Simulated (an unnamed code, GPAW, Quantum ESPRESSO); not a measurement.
# Bands by layer and vacuum level of monolayer YCl, part 2 of 8

Aim: the bands that angle-resolved photoemission would see on monolayer YCl, and the vacuum level.

unnamed code, Quantum ESPRESSO 7.5 and GPAW 26.7.0; DFT, PBEsol, plane-wave PAW, default files, scalar-relativistic (the session's first sound run).

So far, work function, upper face (eV): step 3 (relaxing the atoms) 4.63.

## (4) Layer-resolved bands, DOS and potential

The main run: bands along the zone's path, the projected DOS and the planar potential.

The input, input.yaml:

```yaml
crystal:
  lattice:
    - [3.7523000002, 0.0, 0.0]
    - [-1.8761500001, 3.2495871228, 0.0]
    - [0.0, 0.0, 21.149085]
  atoms:
    - { symbol: Cl, position: [0.3333333333, 0.6666666667, 0.6456423813] }
    - { symbol: "Y", position: [0.0, 0.0, 0.5655617467] }
    - { symbol: "Y", position: [0.6666666667, 0.3333333333, 0.4344382533] }
    - { symbol: Cl, position: [0.3333333333, 0.6666666667, 0.3543576187] }
kpoints:
  mp_grid: { grid: [12, 12, 1] }
scf:
  occupations: { method: fermi_dirac, width: 0.02 }
  n_extra_bands: 8
hamiltonian:
  xc: pbesol
  pseudopotentials: { kind: paw }
output:
  forces: true
  write_potential: true
  volumetric_format: []
  efg: { contact_densities: true }
  dos:
    projected: true
    de: 0.05
    e_range: [-30, 12]
    method: { smearing: { sigma: 0.12, scheme: gaussian } }
  eigenstates:
    kpoints:
      - [0.33333333, 0.33333333, 0.0]
      - [0.31666667, 0.31666667, 0.0]
      - [0.3, 0.3, 0.0]
      - [0.28333333, 0.28333333, 0.0]
      - [0.26666667, 0.26666667, 0.0]
      - [0.25, 0.25, 0.0]
      # [... 40 more points ...]
      - [0.36666667, 0.26666667, 0.0]
      - [0.35, 0.3, 0.0]
    e_range: [-8.0, 6.0]
    unfold:
      supercell_matrix: [[1, 0, 0], [0, 1, 0], [0, 0, 1]]
      layers:
        axis: 3
        edges: [0.165224, 0.427792, 0.572208, 0.573434, 0.834775]
```

The run is started by

```bash
dft run input.yaml --threads 4 --pin off --max-ram 12288MiB --backend cpu --events-out ev --progress --plain --runs-dir out
```

Numbers of over 12 decimals in the logs are rounded to 6 here.

Output:

```text
[...]
Y: output.efg is read without spin–orbit coupling, which moves field gradients at and beside such atoms by some per cent and up to a factor of two; PAW files take it under magnetization.noncollinear and magnetization.spin_orbit
[...]
Crystal: 4 atoms, lattice volume = 257.880 Å³
Basis set: ecut = 420 eV, 5039 PW (Γ), exchange–correlation on 54×54×288 points (8 copies of the dense FFT grid, shifted against one another)
Bands: 26, of which v1, the nominal top of the filled ones, is band 18 counted from 1 (17 counted from 0)
Symmetry: 12 space group operations
[...]
k-points: 19 of 144
[...]
SCF iter   1: F=—  HF=-9717.652330 eV  |F-HF|=—  |Δ(HF+E_count)|=         —  Δρ=2.50e-3  dr2=2.78e-2  ethr=1.77e-3  ⟨swp⟩=7.8  Hψ=2568  notcnv=0  defer=1
[...]
SCF iter   9: F=-9717.648838 eV  HF=-9717.648838 eV  |F-HF|=3.27e-7  |Δ(HF+E_count)|=   1.44e-6  Δρ=5.80e-6  dr2=4.81e-8  ethr=2.78e-10  ⟨swp⟩=14.6  Hψ=3810  notcnv=0
SCF 1 converged in 9 iterations: F = -9717.648838 eV  dr2 = 4.81e-8
[...]
SCF converged after 9 iterations
Free energy (F): -9717.648838 eV
[...]
Internal energy: -9717.629103 eV  (E = F + TS)
E sigma→0 (E₀):  -9717.638971 eV
Entropy (-TS):   -0.019735 eV (-4.934 meV/atom)
Fermi energy:    0.609137 eV
[...]
--- Forces (eV/Å), atoms counted from 1 ---
  atom   1  Cl    -0.00000000    -0.00000000     0.06534455
  atom   2  Y      0.00000000    -0.00000000     0.04375845
  atom   3  Y      0.00000000     0.00000000    -0.04375845
  atom   4  Cl     0.00000000     0.00000000    -0.06534455
  max |Σ_I F_I| component: 1.85e-17 eV/Å
--- PAW observables at the nuclei: V_zz in 10²¹ V/m², potentials from the cell's mean, atoms counted from 1 ---
  atom   1  Cl V_zz =    -0.865914   η = 0.0000   by run symmetry: allowed
            electrostatic potential = -1768.245535 V   contact ρ = 24017.620082 e/Å³
  atom   2  Y  V_zz =    -3.628012   η = 0.0000   by run symmetry: allowed
            electrostatic potential = -5704.639798 V   contact ρ = 443154.274651 e/Å³
  atom   3  Y  V_zz =    -3.628012   η = 0.0000   by run symmetry: allowed
            electrostatic potential = -5704.639798 V   contact ρ = 443154.274651 e/Å³
  atom   4  Cl V_zz =    -0.865914   η = 0.0000   by run symmetry: allowed
            electrostatic potential = -1768.245535 V   contact ρ = 24017.620082 e/Å³
--- Band table (eV; the first three rows and the last of 19) ---
  k-point 0: bands = [... 14 lower, -3.5563, -3.5563, -1.2602, 0.5159, 2.3436, 2.3436, 2.5574, 2.9459, ... 4 higher]
  k-point 1: bands = [... 14 lower, -3.6032, -3.5748, -1.1682, 0.5441, 2.1112, 2.3831, 2.6081, 2.9028, ... 4 higher]
  k-point 2: bands = [... 14 lower, -3.6549, -3.6267, -0.9745, 0.5786, 1.6463, 2.5155, 2.5604, 2.9801, ... 4 higher]
  k-point 18: bands = [... 14 lower, -4.1239, -4.0996, 0.2418, 0.6052, 0.6052, 3.0884, 3.0884, 3.5945, ... 4 higher]
```

It took 4.6 s on 4 threads of Intel Xeon Platinum 8488C (Sapphire Rapids), shared host; peak memory 0.74 GiB; 16 s of CPU time.

Numbers from this step:

* free energy: -9717.6488 eV
* energy at zero smearing: -9717.6390 eV
* smearing term TS: 0.01974 eV
* Fermi energy: 0.6091 eV
* zero of energy: Fermi level
* share of occupied states in no projected shell: 0.0075 of the occupied states in the window
* DOS at the Fermi level: 9.907 states/eV/cell
* work function, upper face: 4.612 eV
* work function, lower face: 4.612 eV

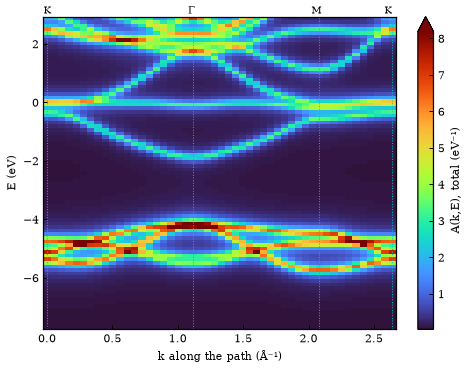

A(k,E), total over k along the path and E. Zero: Fermi level.

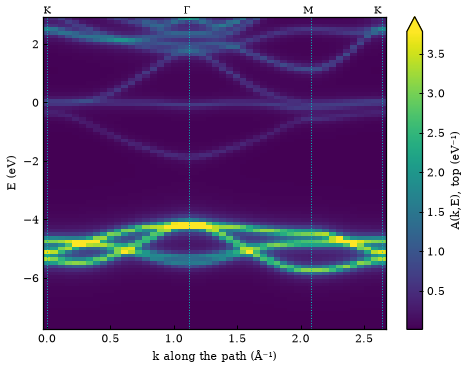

A(k,E), top over k along the path and E. Zero: Fermi level.

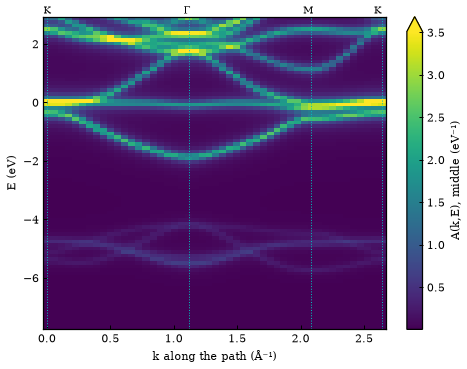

A(k,E), middle over k along the path and E. Zero: Fermi level.

Peaks of A(k,E) at the labelled points: for each region the eleven nearest the zero at most, each over 6 % of that point's highest, and the highest may be left out; weight and spread sum the levels within three half widths or 0.3 eV, so near peaks share levels. Peaks of the spectral function, the first 40 of 64 rows:

```csv
point,weight on,E (eV),A (1/eV),weight near the peak,rms spread of levels (eV)
K,total,-5.38,7.214,4,0.138
K,total,-5.12,7.497,4,0.138
K,total,-4.72,6.799,2,0.012
K,total,-0.36,3.657,1,0
K,total,0,6.605,2,0
K,total,2.48,6.567,2,0
K,top,-5.38,3.471,1.937,0.138
K,top,-5.12,3.64,1.937,0.138
K,top,-4.72,3.181,0.933,0.012
K,top,-0.36,0.398,0.105,0
K,top,0,0.826,0.25,0
K,top,2.48,1.745,0.535,0
K,middle,-4.72,0.417,0.127,0.012
K,middle,-0.36,2.835,0.784,0
K,middle,0,4.883,1.479,0
K,middle,2.48,3.011,0.91,0
Γ,total,-5.52,3.774,2,0.114
Γ,total,-5.3,3.817,2,0.114
Γ,total,-4.18,12.55,4,0.014
Γ,total,-1.86,3.209,1,0
Γ,total,-0.1,3.236,1,0
Γ,total,1.74,7.2,3,0.101
Γ,total,1.94,4.869,3,0.101
Γ,total,2.34,6.995,2,0
Γ,total,2.92,8.419,3,0.045
Γ,top,-5.52,1.55,0.853,0.114
Γ,top,-5.3,1.69,0.853,0.114
Γ,top,-4.18,6.052,1.932,0.014
Γ,top,-1.86,0.485,0.148,0
Γ,top,-0.1,0.663,0.204,0
Γ,top,1.74,1.401,0.626,0.105
Γ,top,1.94,1.128,0.626,0.105
Γ,top,2.34,1.382,0.382,0
Γ,middle,-5.52,0.653,0.284,0.108
Γ,middle,-5.3,0.416,0.284,0.108
Γ,middle,-4.18,0.425,0.132,0.014
Γ,middle,-1.86,2.231,0.702,0
Γ,middle,-0.1,1.871,0.58,0
Γ,middle,1.74,4.287,1.703,0.097
Γ,middle,1.92,2.552,1.703,0.097
```

The DOS has structure finer than the step of the table below, so its rows give means over 2 eV, whole bins alone (the curve runs from -24.8 to 2.62 eV). Peaks (eV: height): total -22.7: 29.4, -16.3: 13.7, -4.8: 13.9, -0.1: 9.77; Cl 3p -5.5: 6.14, -4.8: 12.1; Y 4d -4.8: 1.20, 0.0: 8.02, 2.3: 5.75; Y 5s -16.4: 0.483, -5.5: 0.425, -1.2: 0.629, -0.1: 0.610; Y 5p* -16.3: 0.272, -4.8: 0.171, 0.0: 0.563, 2.4: 0.297.

* holds the states left over by the projection beside any projected weight of its own. Table of DOS by E, zero at the Fermi level; means over each step; values in states/eV/cell:

| E (eV) | total | Cl 3p | Y 4d | Y 5s | Y 5p* | Cl 3s | Y 4p |
| --- | --- | --- | --- | --- | --- | --- | --- |
| -22 | 5.64 | 0.0281 | 0.0317 | 0.0194 | 0 | 0.0244 | 5.54 |
| -20 | 0 | 0 | 0 | 0 | 0 | 0 | 0 |
| -18 | 0 | 0 | 0 | 0 | 0 | 0 | 0 |
| -16 | 2.00 | 0.00211 | 0.106 | 0.0749 | 0.0399 | 1.78 | 0 |
| -14 | 0 | 0 | 0 | 0 | 0 | 0 | 0 |
| -12 | 0 | 0 | 0 | 0 | 0 | 0 | 0 |
| -10 | 0 | 0 | 0 | 0 | 0 | 0 | 0 |
| -8 | 0 | 0 | 0 | 0 | 0 | 0 | 0 |
| -6 | 2.26 | 1.87 | 0.221 | 0.131 | 0.0261 | 0.0109 | 0 |
| -4 | 3.74 | 3.29 | 0.330 | 0.0629 | 0.0390 | 0.0224 | 0 |
| -2 | 0.439 | 0.0823 | 0.0987 | 0.224 | 0.0280 | 0.00656 | 0 |
| 0 | 2.45 | 0.145 | 1.95 | 0.205 | 0.138 | 0.0101 | 0 |

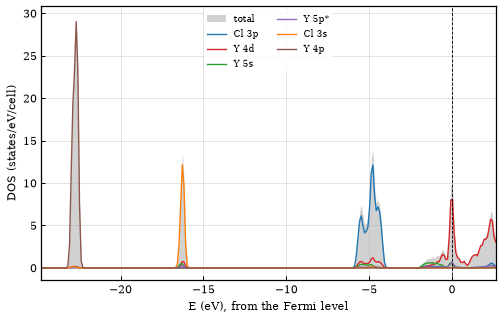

DOS, plotted against E.

Sums over each group's atoms; a table of it gives point samples, which can step over narrow peaks. Table of DOS of the group by E, zero at the Fermi level; 7 of 10 lines; values in states/eV:

| E (eV) | layer 1: Cl 3p | other layers: Cl 3p | layer 2: Y 4d | layer 3: Y 4d | layer 2: Y 5s | layer 3: Y 5s | layer 1: Cl 3s |
| --- | --- | --- | --- | --- | --- | --- | --- |
| -22.5 | 0.0274 | 0.0274 | 0.0220 | 0.0220 | 0.0100 | 0.0100 | 0.00969 |
| -20.0 | 0 | 0 | 0 | 0 | 0 | 0 | 0 |
| -17.5 | 0 | 0 | 0 | 0 | 0 | 0 | 0 |
| -15.0 | 0 | 0 | 0 | 0 | 0 | 0 | 0 |
| -12.5 | 0 | 0 | 0 | 0 | 0 | 0 | 0 |
| -10.0 | 0 | 0 | 0 | 0 | 0 | 0 | 0 |
| -7.5 | 0 | 0 | 0 | 0 | 0 | 0 | 0 |
| -5.0 | 3.73 | 3.73 | 0.363 | 0.363 | 0.178 | 0.178 | 0.0442 |
| -2.5 | 0 | 0 | 0 | 0 | 0 | 0 | 0 |
| 0.0 | 0.189 | 0.189 | 2.98 | 2.98 | 0.184 | 0.184 | 0.0156 |

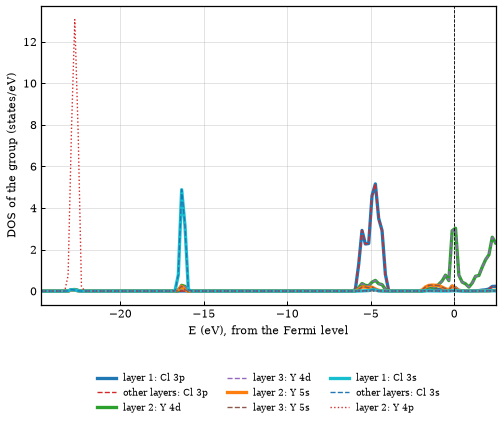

DOS of the group, plotted against E.

Simulated valence spectra by photon energy, shown to 13 eV, since a deeper line would dwarf them at some energies; the 100 % can be that line's tail at the edge; this run's widths, added to any smearing of the DOS itself: Gaussian 0.2 eV, Lorentzian 0.1 eV plus 0.08 an eV of depth. The intensity by binding energy, zero at the Fermi level; values in % of the maximum within 13 eV:

| binding energy (eV) | 21.2 eV | 150 eV | 600 eV | 1486.7 eV | 5950 eV |
| --- | --- | --- | --- | --- | --- |
| 0 | 72.6 | 25.2 | 46.5 | 47.9 | 43.7 |
| 2 | 3.04 | 2.82 | 3.46 | 4.34 | 8.67 |
| 4 | 29.4 | 29.2 | 29.3 | 29.3 | 29.0 |
| 6 | 19.7 | 19.5 | 20.0 | 20.5 | 22.6 |
| 8 | 1.47 | 1.74 | 2.21 | 3.03 | 5.83 |
| 10 | 0.525 | 0.970 | 1.64 | 2.82 | 6.90 |
| 12 | - | 1.09 | 2.16 | 4.08 | 10.9 |

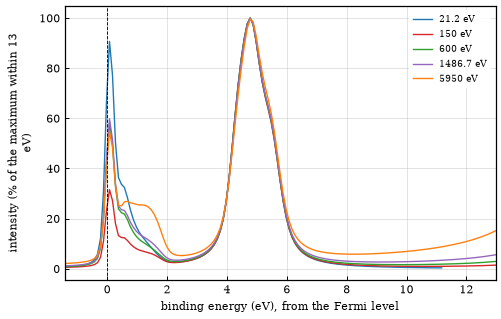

Intensity against binding energy.

Maxima picked by a test of local sharpness, so broad peaks and shoulders can be missing; peaks within 0.45 eV of a curve's cut are left out. Valence peaks, by row:

```
photon energy (eV)  binding energy (eV)  height (% of the maximum within 13 eV)  main shell  its share (%)
              21.2                 4.75                                     100       Cl 3p          84.74
              21.2                  0.1                                   92.02        Y 4d          95.03
               150                22.75                                   35.14        Y 4p          97.25
               150                16.25                                   20.79       Cl 3s          92.07
               150                  4.8                                     100       Cl 3p          94.27
               150                  0.1                                   32.08        Y 4d          82.22
               600                22.75                                   117.2        Y 4p          98.76
               600                16.25                                   36.96       Cl 3s          88.54
               600                  4.8                                     100       Cl 3p          88.58
               600                  0.1                                   59.02        Y 4d          89.16
              1487                22.75                                   258.9        Y 4p          99.17
              1487                16.25                                   68.38       Cl 3s          88.84
              1487                  4.8                                     100       Cl 3p          86.25
              1487                  0.1                                   60.77        Y 4d          86.08
              5950                22.75                                   712.5        Y 4p           99.3
              5950                16.25                                   191.1       Cl 3s          90.07
              5950                  4.8                                     100       Cl 3p          77.79
              5950                 0.65                                   27.02        Y 4d          41.15
              5950                  0.1                                   55.93        Y 4d          64.58
```

The planar mean, electrostatic potential oscillates, so the rows of the table below give means over windows of 2 Å about each position, cut where the curve ends. Its maxima inside the range that stand out by 2 % of the span (Å: eV): 8.2: -3.83, 10.6: 1.17, 12.9: -3.83. Its minima: 7.6: -6.48, 9.1: -12.2, 12.0: -12.2, 13.5: -6.48.

From the Fermi level. Planar mean, electrostatic potential against z; means over each step:

| z (Å) | planar mean, electrostatic potential (eV) |
| --- | --- |
| 0 | 4.61 |
| 2 | 4.61 |
| 4 | 4.61 |
| 6 | 3.52 |
| 8 | -6.07 |
| 10 | -4.49 |
| 12 | -7.81 |
| 14 | -2.03 |
| 16 | 4.55 |
| 18 | 4.61 |
| 20 | 4.61 |

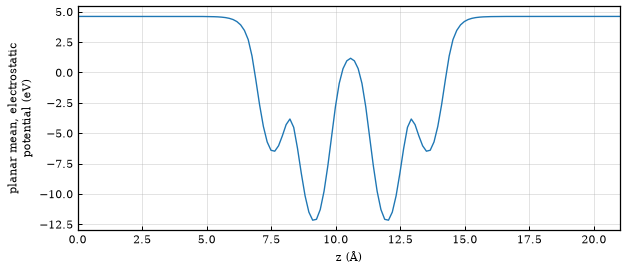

Planar mean, electrostatic potential against z.

The intensity has structure finer than the step of the table below, so its rows give means over 2 eV, whole bins alone (the curve runs from -24.8 to 1.43 eV). Peaks (eV: height): Cl K-beta -4.8: 99.8; Cl K-beta, E along x -4.7: 91.9; Cl K-beta, E along y -4.7: 91.9; Cl K-beta, E along z -4.9: 120; Cl L2,3 -16.3: 99.9.

Shapes are the site's partial DOS without matrix elements, which overweights lines from ligand s bands. The intensity by emission energy less the core level's binding energy, zero at the Fermi level; means over each step; values in % of the unpolarised maximum:

```csv
emission energy less the core level's binding energy (eV),Cl K-beta,"Cl K-beta, E along x","Cl K-beta, E along y","Cl K-beta, E along z","Cl L2,3",Y L-beta2
-22,0.398,0.392,0.392,0.410,2.40,1.85
-20,0.248,0.247,0.247,0.250,4.15,1.55
-18,0.270,0.267,0.267,0.277,20.6,3.10
-16,0.366,0.357,0.357,0.384,70.3,5.55
-14,0.507,0.507,0.507,0.506,11.6,2.70
-12,0.826,0.831,0.831,0.814,3.04,1.95
-10,1.64,1.66,1.66,1.59,1.40,2.65
-8,4.95,5.11,5.11,4.63,0.834,5.92
-6,44.6,44.6,44.6,44.6,1.43,24.3
-4,55.4,55.7,55.7,54.9,1.52,30.1
-2,7.28,7.06,7.06,7.67,0.718,34.4
0,3.90,3.44,3.44,4.46,0.587,76.7
```

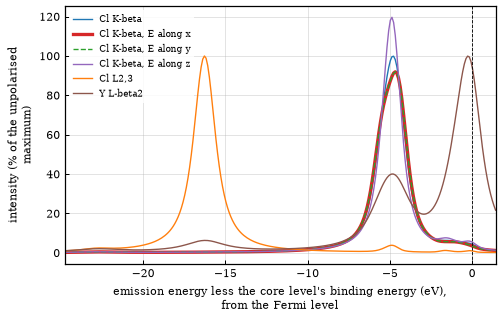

Intensity against emission energy less the core level's binding energy.

Broadened DOS, unweighted empty DOS against E, zero at the Fermi level; read off at these points:

| E (eV) | broadened DOS, unweighted empty DOS (states/eV/cell) |
| --- | --- |
| -0.93 | 1.1e-4 |
| -0.62 | 0.0183 |
| -0.23 | 0.990 |
| -0.03 | 2.28 |
| 0.07 | 2.64 |
| 0.38 | 1.77 |
| 0.78 | 0.725 |
| 1.07 | 0.960 |
| 1.38 | 1.62 |
| 1.77 | 2.87 |
| 2.08 | 4.24 |

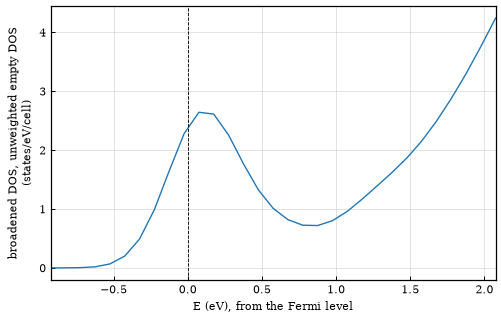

Broadened DOS, unweighted empty DOS against E.

The spectra weight each projected shell by its atomic cross section (Dirac–Hartree–Slater) and angular factor, for unpolarised light with the analyser at 45° from the beam. Broadening, on top of any smearing of the DOS itself: a Gaussian of 0.2 eV and a Lorentzian of 0.1 eV plus 0.08 times the binding energy (full widths), Fermi edge at 300 K. Each atom is damped by exp[−depth/(λ cos θ)], θ = 0° from the normal, λ from the universal curve. Curves are cut 10 eV under the photon energy, above any shell that the free atom's threshold puts out of reach, or at the lower edge of the window: 11.2 eV at 21.2 eV, 24.8 eV at 150 eV, 24.8 eV at 600 eV, 24.8 eV at 1486.7 eV and 24.8 eV at 5950 eV. A star in tables and legends marks shells that hold the states left over by the projection (0.8 % of the filled ones), a stand-in for orbitals that the files don't project on. Dipole terms alone, which is rough above 3 keV; no background, satellites or final-state effects.

Share of each shell in the spectrum's area (%), by photon energy:

```csv
shell,21.2 eV,150 eV,600 eV,1486.7 eV,5950 eV
Cl 3s,0.0,13.4,12.2,12.8,14.8
Cl 3p,63.2,47.7,23.9,13.1,4.8
Y 5s,0.1,0.5,0.6,0.7,1.6
Y 4p,0.0,30.4,54.8,68.5,77.3
Y 4d,36.6,8.0,8.5,4.8,1.4
```

Regions along c: top from 12.1 to 17.7 Å, middle from 9.0 to 12.1 Å. The top region's edge passes close to a layer, so the weights are only a guide.

States with weight above 0.08 nearest the zero at K of the zone, within the window kept, -5.7 to 2.9 eV (levels that the program groups as degenerate share a row):

```csv
E (eV),"weight, total","weight, top","weight, middle"
-5.39,2.00,0.96,0.07
-5.12,2.00,0.97,0.05
-4.73,1.00,0.47,0.07
-4.71,1.00,0.47,0.06
-0.37,1.00,0.10,0.78
0.00,2.00,0.25,1.48
2.48,2.00,0.54,0.91
```

States with weight above 0.08 nearest the zero at Γ of the zone, within the window kept, -5.7 to 2.9 eV (levels that the program groups as degenerate share a row):

```
E (eV)  weight, total  weight, top  weight, middle
 -5.52           1.00         0.40            0.19
 -5.29           1.00         0.45            0.10
 -4.19           2.00         0.96            0.07
 -4.17           2.00         0.97            0.06
 -1.87           1.00         0.15            0.70
 -0.09           1.00         0.20            0.58
  1.73           2.00         0.38            1.22
  1.95           1.00         0.25            0.49
  2.34           2.00         0.38            1.20
  2.91           2.00         0.54            0.92
```

States with weight above 0.08 nearest the zero at M of the zone, within the window kept, -5.7 to 2.9 eV (levels that the program groups as degenerate share a row):

```csv
E (eV),"weight, total","weight, top","weight, middle"
-5.73,1.00,0.48,0.04
-4.80,1.00,0.46,0.07
-4.80,1.00,0.46,0.07
-4.48,1.00,0.48,0.03
-4.45,1.00,0.49,0.03
-0.55,1.00,0.14,0.71
-0.19,1.00,0.12,0.74
-0.04,1.00,0.16,0.68
1.14,1.00,0.27,0.46
2.49,1.00,0.18,0.63
```

The largest force component on a free atom is 0.065 eV/Å. The relaxation held a dispersion term that this run leaves out, so the two needn't agree; the term doesn't enter the levels. At the Fermi level the DOS is 9.91 states/eV a cell, and on the broadened curves Y 4d holds 84 % of the total there.

(Continued in part 3 of 8.)

[Logs are printed without paths, hosts, clocks, repeated set-up lines and the standing remarks that a program may print on its own settings, such as how far it seeks lower states.]

[Hosts, paths, dates, database ids (printed as entryN), source tags and the programs' standing remarks are cut or masked in the printed files.]

[Maps of the electrostatic potential energy from the unnamed code leave out the sawtooth potential of an applied field or a dipole correction, so their vacuum need not be flat; work functions include it.]
